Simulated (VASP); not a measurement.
# BaF₂: electron bands

Frankdicksonite (BaF₂) in the cubic space group Fm3̄m, a = 6.200 Å. These bands were taken from an LDA calculation by VASP (a plane-wave cutoff of 460 eV and 8 × 8 × 8 k-points). Dots are the computed points. Zero is the top of the valence band.

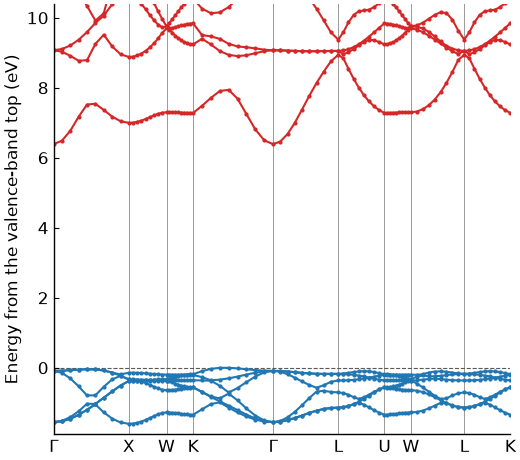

**Where on the path does the valence band peak?** Between K and Γ (about 44 % of the way from K).

**Where does the lowest empty state lie?** At Γ.

**Is the gap on this path direct, and how large is it?** Indirect, 6.39 eV; the smallest vertical gap is 6.48 eV.

Gaps from LDA tend to fall short of measured ones, often by a third or more. Spin–orbit coupling isn't included.

The run (VASP, SCF and bands, LDA, BaF2, 3 atoms, k-mesh 8×8×8, cutoff 460 eV) took 24 s on 4 MPI ranks of Intel Xeon Platinum 8488C (Sapphire Rapids), shared host.
